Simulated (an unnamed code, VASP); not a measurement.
# Cross-check of CrO2 between VASP and the unnamed code

One calculation is typed for both programs; each brings its own data sets and cutoff. How far apart do they land? The structure shown is the end of the VASP relaxation below.

Main program and level: unnamed code; plane waves, with VASP 6.6.1 beside it; single point at r2SCAN.

## Step 1: The structure

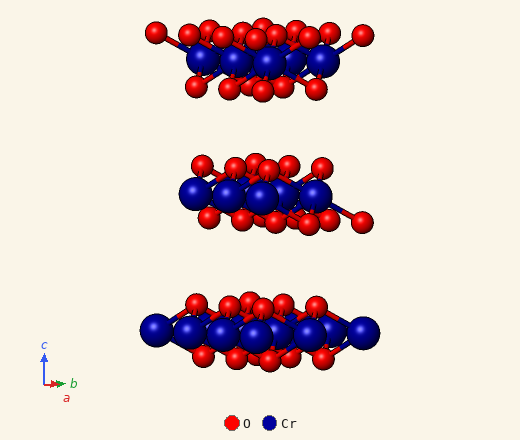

The starting structure, seen from the side, with the c axis up (oxygen red, chromium blue). 3×2×1 cells are drawn. Bonds to atoms that aren't drawn are left out. Some periodic images of atoms are drawn too.

The cell holds 9 atoms: 6 O and 3 Cr. Its edges and angles: a = 2.907 Å, b = 2.957 Å, c = 26.185 Å, α = 90.0°, β = 90.0°, γ = 118.8°. It derives from CrO2. As first built, before any earlier steps moved the atoms: kind sheets cut from a layered crystal; sheets 3. Vacuum lies along c.

## Step 2: VASP: relaxation, r2SCAN

This run makes the geometry at which the two programs are then compared.

Lines of VASP's logs that name or quote its potential files are left out.

INCAR

```
SYSTEM = CrO2
PREC = Normal
ENCUT = 400
EDIFF = 1E-05
NELM = 120
ISMEAR = 0
SIGMA = 0.05
LREAL = .FALSE.
ALGO = Normal
METAGGA = R2SCAN
LASPH = .TRUE.
NBANDS = 40
ISPIN = 2
MAGMOM = 0 0 0 0 0 0 3 3 3
LMAXMIX = 4
LORBIT = 11
LWAVE = .FALSE.
LCHARG = .FALSE.
KPAR = 4
IBRION = 2
NSW = 40
ISIF = 2
EDIFFG = -0.03
POTIM = 0.4
MAXMIX = 40
IDIPOL = 3
LDIPOL = .TRUE.
DIPOL = 0.5 0.5 0.501
```

POSCAR

```
CrO2
1.0
    2.9065714330      0.0000000000      0.0000000000
   -1.4242118010      2.5917852470      0.0000000000
    0.0000000000      0.0000000000     26.1845153338
O Cr
6 3
Direct
    0.0200582100      0.9932782170      0.7135711730
    0.6712941560      0.3322158270      0.6408999790
    0.3379577100      0.6443662070      0.5388374550
    0.0196365790      0.9900116230      0.4658075350
    0.6830256590      0.3359716580      0.3591000210
    0.3342616050      0.6749092680      0.2864288270
    0.3451266330      0.6632341490      0.6772307910
    0.6799228830      0.3173188110      0.5023453580
    0.0080940820      0.0059275890      0.3227596380
```

KPOINTS

```
Automatic mesh
0
Gamma
9 9 1
0 0 0
```

Potentials, in the order of the species: O and Cr (PBE family, release 64).

Command:

```
$ mpirun -np 4 vasp_std
```

Numbers of over 12 decimals in the logs are rounded to 6 here.

Output:

```text
[banner, memory and clock lines left out]
running    4 mpi-ranks, on    1 nodes
 distrk:  each k-point on    1 cores,    4 groups
 distr:  one band on    1 cores,    1 groups

 POSCAR found type information on POSCAR O Cr
 POSCAR found :  2 types and       9 ions
|                                                                             |
|               ----> ADVICE to this user running VASP <----                  |
|                                                                             |
|     You enforced a specific xc type in the INCAR file but a different       |
|     [... a line on the potential file left out ...]
|     I HOPE YOU KNOW WHAT YOU ARE DOING!                                     |
|                                                                             |

 LDA part: xc-table for (None), standard interpolation
 POSCAR, INCAR and KPOINTS ok, starting setup
 FFT: planning ... GRIDC
 FFT: planning ... GRID_SOFT
 FFT: planning ... GRID
 WAVECAR not read
 entering main loop
       N       E                     dE             d eps       ncg     rms          rms(c)
DAV:   1     0.646547188821E+03    0.64655E+03   -0.19171E+04  6560   0.105E+03
DAV:   2     0.349258847308E+02   -0.61162E+03   -0.54582E+03  7456   0.324E+02
DAV:   3    -0.128493424429E+03   -0.16342E+03   -0.15608E+03  9216   0.192E+02
DAV:   4    -0.137817316012E+03   -0.93239E+01   -0.90305E+01  8840   0.540E+01
DAV:   5    -0.138147480734E+03   -0.33016E+00   -0.32883E+00  9504   0.987E+00    0.493E+01
DAV:   6    -0.108146021539E+03    0.30001E+02   -0.12799E+02  9480   0.119E+02    0.534E+01
DAV:   7    -0.102376426363E+03    0.57696E+01   -0.78047E+01  9808   0.158E+02    0.263E+01
DAV:   8    -0.110662566057E+03   -0.82861E+01   -0.10505E+02  8824   0.436E+01    0.417E+01
DAV:   9    -0.101595634349E+03    0.90669E+01   -0.16122E+02  9992   0.448E+01    0.290E+01
DAV:  10    -0.112099050503E+03   -0.10503E+02   -0.63837E+01 10720   0.405E+01    0.534E+01
DAV:  11    -0.908457586046E+02    0.21253E+02   -0.54894E+01  8904   0.329E+01    0.256E+01
DAV:  12    -0.923636458755E+02   -0.15179E+01   -0.27962E+00  8808   0.167E+01    0.160E+01
DAV:  13    -0.943869067448E+02   -0.20233E+01   -0.24990E+00  8816   0.810E+00    0.907E+00
DAV:  14    -0.949050456531E+02   -0.51814E+00   -0.29110E+00  9016   0.670E+00    0.855E+00
[...]
DAV:  34    -0.978896702588E+02   -0.11572E-02   -0.14321E-03 10152   0.385E-01    0.492E-01
DAV:  35    -0.978902221823E+02   -0.55192E-03   -0.21572E-03 10008   0.351E-01    0.170E-01
DAV:  36    -0.978908949228E+02   -0.67274E-03   -0.67689E-04  9464   0.189E-01    0.179E-01
DAV:  37    -0.978909542125E+02   -0.59290E-04   -0.43371E-04 10032   0.162E-01    0.950E-02
DAV:  38    -0.978910948586E+02   -0.14065E-03   -0.72725E-05  8984   0.797E-02    0.829E-02
DAV:  39    -0.978912148051E+02   -0.11995E-03   -0.54805E-05  7880   0.718E-02    0.799E-02
DAV:  40    -0.978912311066E+02   -0.16302E-04   -0.29528E-05  6408   0.499E-02    0.808E-02
DAV:  41    -0.978912269059E+02    0.42008E-05   -0.31269E-05  5216   0.500E-02
   1 F= -.97891227E+02 E0= -.97887305E+02  d E =-.978912E+02  mag=     6.0056
[...]
2 F= -.97988845E+02 E0= -.97984907E+02  d E =-.976183E-01  mag=     5.9991
[...]
3 F= -.98004087E+02 E0= -.98000165E+02  d E =-.112860E+00  mag=     5.9983
[...]
4 F= -.98006776E+02 E0= -.98002835E+02  d E =-.268905E-02  mag=     6.0040
[...]
5 F= -.98007387E+02 E0= -.98003453E+02  d E =-.330091E-02  mag=     6.0009
 curvature:  -1.00 expect dE=-0.128E-03 dE for cont linesearch -0.806E-07
 trial: gam= 0.02279 g(F)=  0.128E-03 g(S)=  0.000E+00 ort = 0.168E-04 (trialstep = 0.128E+01)
 search vector abs. value=  0.131E-03
 bond charge predicted
       N       E                     dE             d eps       ncg     rms          rms(c)
DAV:   1    -0.980073520114E+02    0.39389E-04   -0.29811E-02  7184   0.904E-01    0.662E-02
DAV:   2    -0.980075802706E+02   -0.22826E-03   -0.91024E-04  8968   0.220E-01    0.497E-02
DAV:   3    -0.980076585025E+02   -0.78232E-04   -0.56187E-05  8008   0.649E-02    0.189E-02
DAV:   4    -0.980075979006E+02    0.60602E-04   -0.18142E-05  5632   0.280E-02    0.132E-02
DAV:   5    -0.980076642745E+02   -0.66374E-04   -0.11620E-05  5264   0.292E-02    0.823E-03
DAV:   6    -0.980076187780E+02    0.45497E-04   -0.55190E-06  4856   0.183E-02    0.846E-03
DAV:   7    -0.980076367844E+02   -0.18006E-04   -0.35978E-06  5016   0.139E-02    0.521E-03
DAV:   8    -0.980075897731E+02    0.47011E-04   -0.28696E-06  5024   0.116E-02    0.750E-03
DAV:   9    -0.980076035918E+02   -0.13819E-04   -0.24278E-06  4880   0.104E-02    0.281E-03
DAV:  10    -0.980076133241E+02   -0.97323E-05   -0.25836E-06  4448   0.104E-02
   6 F= -.98007613E+02 E0= -.98003670E+02  d E =-.225862E-03  mag=     5.9998
 trial-energy change:   -0.000226  1 .order   -0.000134   -0.000165   -0.000104
 step:   3.4704(harm=  3.4704)  dis= 0.00341  next Energy=   -98.007611 (dE=-0.223E-03)
 reached required accuracy - stopping structural energy minimisation
```

Hardware: 4 MPI ranks of Intel Xeon Platinum 8488C (Sapphire Rapids), shared host.

From OUTCAR (step 2):

```text
ion  position               nearest neighbor table
   1  0.020  0.993  0.714-   7 1.91   7 1.97   7 1.98
   2  0.671  0.332  0.641-   7 1.91   7 1.96   7 1.98
   3  0.338  0.644  0.539-   8 1.93   8 1.94   8 1.99
   4  0.020  0.990  0.466-   8 1.94   8 1.94   8 1.99
   5  0.683  0.336  0.359-   9 1.91   9 1.97   9 1.98
   6  0.334  0.675  0.286-   9 1.91   9 1.96   9 1.98
   7  0.345  0.663  0.677-   1 1.91   2 1.91   2 1.96   1 1.97   2 1.98   1 1.98
   8  0.680  0.317  0.502-   3 1.93   4 1.94   4 1.94   3 1.94   4 1.99   3 1.99
   9  0.008  0.006  0.323-   5 1.91   6 1.91   6 1.96   5 1.97   6 1.98   5 1.98

  LATTYP: Found a simple monoclinic cell.
 ALAT       =     2.9065714330
 B/A-ratio  =     9.0087293354
 C/A-ratio  =     1.0174592689
 COS(beta)  =    -0.4815889868

 Subroutine GETGRP returns: Found  1 space group operations
 (whereof  1 operations were pure point group operations)

The static configuration has the point symmetry C_1 .

 Found     41 irreducible k-points:

   k-points           NKPTS =     41   k-points in BZ     NKDIM =     41   number of bands    NBANDS=     40

   dimension x,y,z NGX =    14 NGY =   14 NGZ =  128
   dimension x,y,z NGXF=    28 NGYF=   28 NGZF=  256

   ENCUT  =  400.0 eV  29.40 Ry    5.42 a.u.   4.74  4.82 42.70*2*pi/ulx,y,z

   NELECT =      54.0000    total number of electrons

 k-points in reciprocal lattice and weights: Automatic mesh
   0.00000000  0.00000000  0.00000000       0.012
   0.11111111  0.00000000  0.00000000       0.025
   0.22222222  0.00000000  0.00000000       0.025
   0.33333333 -0.00000000  0.00000000       0.025
   0.44444444  0.00000000  0.00000000       0.025
   0.00000000  0.11111111  0.00000000       0.025
   0.11111111  0.11111111  0.00000000       0.025
   0.22222222  0.11111111  0.00000000       0.025
   0.33333333  0.11111111  0.00000000       0.025
[...]
-0.22222222  0.44444444  0.00000000       0.025
  -0.11111111  0.44444444  0.00000000       0.025

 dipolmoment           0.000000      0.000000      0.000242 electrons x Angstroem

 average (electrostatic) potential at core
       1 -81.2183       2 -81.2254       3 -81.2140       4 -81.2203       5 -81.2179
       6 -81.2245       7 -55.9948       8 -55.9857       9 -55.9965

 E-fermi :  -2.7479

 spin component 1
 k-point     1 :       0.0000    0.0000    0.0000
  band No.  band energies     occupation
    ...
     26      -4.0870      1.00000
     27      -3.9925      1.00000
     28      -3.9765      1.00000
     29      -3.9709      1.00000
     30      -3.8156      1.00000
     31      -1.9644      0.00000
     32      -1.9185      0.00000
     33      -1.8758      0.00000
     34       1.3443      0.00000
     35       1.3505      0.00000
    ...

 k-point     2 :       0.1111    0.0000    0.0000
  band No.  band energies     occupation
    ...
     26      -3.5416      1.00000
     27      -3.4430      1.00000
     28      -3.4361      1.00000
     29      -3.4286      1.00000
     30      -3.3629      1.00000
     31      -2.0001      0.00000
     32      -1.9446      0.00000
     33      -1.8901      0.00000
     34       0.9787      0.00000
     35       1.0004      0.00000
    ...

 k-point     3 :       0.2222    0.0000    0.0000
  band No.  band energies     occupation
    ...
     26      -3.1417      1.00000
     27      -3.1058      1.00000
     28      -3.0943      1.00000
     29      -3.0790      1.00000
     30      -2.9596      1.00000
     31      -2.2305      0.00000
     32      -2.1799      0.00000
     33      -2.1212      0.00000
     34       0.2611      0.00000
     35       0.3505      0.00000
    ...

 k-point     4 :       0.3333   -0.0000    0.0000
  band No.  band energies     occupation
    ...
     26      -3.2524      1.00000
     27      -3.2372      1.00000
     28      -3.0378      1.00000
     29      -2.9818      1.00000
     30      -2.9192      1.00000
     31      -2.7213      0.22631
     32      -2.6765      0.02178
     33      -2.6221      0.00019
     34       0.0884      0.00000
     35       0.2064      0.00000
    ...

 k-point     5 :       0.4444    0.0000    0.0000
  band No.  band energies     occupation
    ...
     29      -3.3593      1.00000
     30      -3.3352      1.00000
     31      -2.9060      1.00000
     32      -2.8631      0.99944
     33      -2.8123      0.96582
     34       0.3456      0.00000
     35       0.4110      0.00000
     36       0.4879      0.00000
     37       1.1529      0.00000
     38       1.1714      0.00000
    ...

 k-point     6 :       0.0000    0.1111    0.0000
  band No.  band energies     occupation
    ...
     26      -3.5688      1.00000
     27      -3.4639      1.00000
     28      -3.4563      1.00000
     29      -3.4473      1.00000
     30      -3.4264      1.00000
     31      -2.0092      0.00000
     32      -1.9556      0.00000
     33      -1.9017      0.00000
     34       0.9495      0.00000
     35       0.9693      0.00000
    ...

  Total       -6.8843967     -9.9141480     -3.7850074     -0.7679602     -0.0289157      0.0306214
  in kB      -55.9180367    -80.5269830    -30.7434612     -6.2377040     -0.2348660      0.2487203
  external PRESSURE =     -55.7294936 kB  Pullay stress =       0.0000000 kB

  energy-cutoff  :      400.00
  volume of cell :      197.25
      direct lattice vectors                 reciprocal lattice vectors
     2.906571433  0.000000000  0.000000000     0.344047970  0.189057785  0.000000000
    -1.424211801  2.591785247  0.000000000     0.000000000  0.385834436  0.000000000
     0.000000000  0.000000000 26.184515334     0.000000000  0.000000000  0.038190510

 POSITION                                       TOTAL-FORCE (eV/Angst)
 -----------------------------------------------------------------------------------
     -1.38450      2.58079     18.64143         0.008423     -0.000423     -0.019283
      1.50574      0.85534     16.82023        -0.000061      0.000827     -0.020012
      0.07752      1.68554     14.06358        -0.002518      0.006623     -0.000196
     -1.36414      2.55153     12.24165        -0.000514      0.000347     -0.002415
      1.47786      0.87646      9.36596         0.001474     -0.004222      0.020668
      0.03719      1.74315      7.54370        -0.006809     -0.003566      0.018955
      0.06085      1.71849     17.73112         0.002756      0.002102     -0.010951
      1.52191      0.82296     13.15176        -0.000345      0.002199     -0.004549
      0.01598      0.01382      8.45368        -0.002407     -0.003888      0.017784
 -----------------------------------------------------------------------------------
    total drift:                               -0.004880      0.006576      0.044993

  FREE ENERGIE OF THE ION-ELECTRON SYSTEM (eV)
  ---------------------------------------------------
  free  energy   TOTEN  =       -98.0076133241 eV

  energy  without entropy=      -97.9997267218  energy(sigma->0) =      -98.00367002

 reached required accuracy - stopping structural energy minimisation

 vacuum level on the upper side and lower side of the slab         4.636         4.628

 total charge
# of ion       s       p       d       tot
------------------------------------------
    1        1.609   3.452   0.000   5.060
    2        1.609   3.450   0.000   5.060
    3        1.609   3.450   0.000   5.060
    4        1.609   3.451   0.000   5.060
    5        1.609   3.450   0.000   5.059
    6        1.609   3.452   0.000   5.061
    7        0.469   0.853   4.227   5.549
    8        0.468   0.852   4.227   5.547
    9        0.469   0.852   4.227   5.548
--------------------------------------------------
tot         11.060  23.262  12.681  47.003

 magnetization (x)
# of ion       s       p       d       tot
------------------------------------------
    1       -0.001  -0.139   0.000  -0.140
    2       -0.002  -0.142   0.000  -0.143
    3       -0.002  -0.141   0.000  -0.143
    4       -0.002  -0.141   0.000  -0.143
    5       -0.001  -0.140   0.000  -0.142
    6       -0.001  -0.139   0.000  -0.140
    7        0.034   0.022   2.210   2.267
    8        0.034   0.022   2.212   2.268
    9        0.034   0.022   2.210   2.267
--------------------------------------------------
tot          0.092  -0.775   6.633   5.950

[... 6 further parts left out ...]
```

CONTCAR:

```
CrO2
   1.00000000000000
     2.9065714329999999    0.0000000000000000    0.0000000000000000
    -1.4242118010000000    2.5917852469999998    0.0000000000000000
     0.0000000000000000    0.0000000000000000   26.1845153338000003
  O               Cr
     6     3
Direct
     0.0115856003726997    0.9957586410742046    0.7119257687516855
     0.6797557306333138    0.3300191687138707    0.6423731871545553
     0.3453355731473351    0.6503402516082013    0.5370952179410311
     0.0130582650158167    0.9844677953681116    0.4675146688653847
     0.6741551161648544    0.3381691416561443    0.3576907390866351
     0.3423511227348630    0.6725667471591121    0.2880977950069813
     0.3458300117192409    0.6630532567032055    0.6771605509191868
     0.6791965071905289    0.3175275768035465    0.5022723449338782
     0.0081095900213551    0.0053307699135955    0.3228505043406645
```

(Part 1 of 2 ends here.)

[Lines on the potential files, build, host, timing and source positions are cut from VASP's logs without a mark.]

[Logs are printed without paths, hosts, clocks, repeated set-up lines and the standing remarks that a program may print on its own settings, such as how far it seeks lower states.]

[Hosts, paths, dates, database ids (printed as entryN), source tags and the programs' standing remarks are cut or masked in the printed files.]
